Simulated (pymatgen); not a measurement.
# Which form of NaTi₂O₄?

NaTi₂O₄ is shown here in two structures: orthorhombic Imm2 with a = 3.402 Å, b = 4.098 Å and c = 12.429 Å, and cubic Fd3̄m with a = 8.644 Å; both cells were computed by DFT. Both X-ray powder patterns were calculated from the crystal structure from 0° to 65° for Cu Kα₁ radiation (1.5406 Å) (kinematic theory, neutral, spherical atoms, the atoms at rest). Lines under 1 % of the strongest are left out.

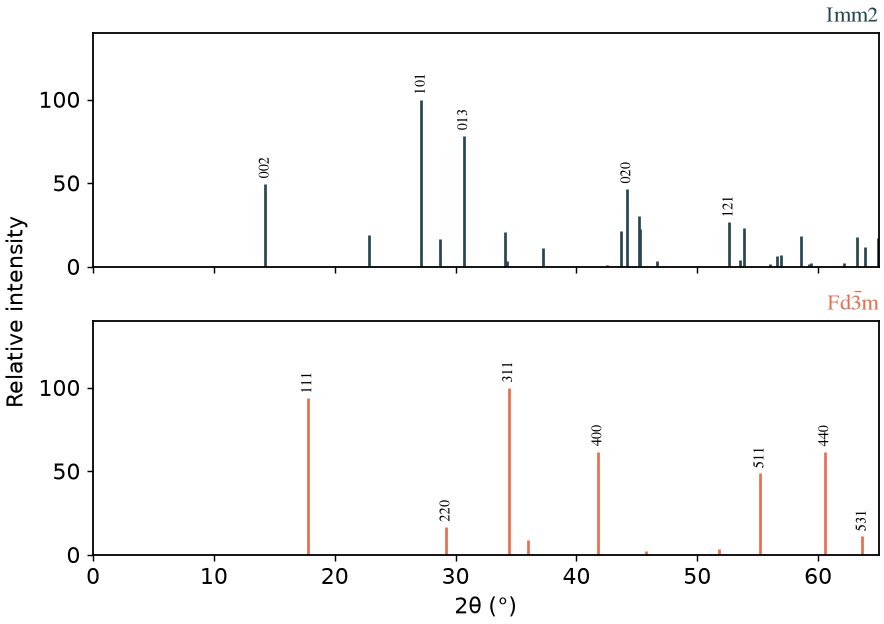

A line at 27.15° (100 %) points to Imm2: Fd3̄m has none within 0.6° of it. A line at 17.76° (94 %) points to Fd3̄m: Imm2 has none within 0.6° of it. The Imm2 form takes 12.4 Å³ an atom, the Fd3̄m form 11.5 Å³. The simulation doesn't tell which of the two is stable.

Measured cost of the runs behind these results (pymatgen, X-ray powder pattern, NaTi2O4): 2 runs, 1 to 1.1 s each, on 1 thread of AMD EPYC 9R45 (Zen 5), shared host.
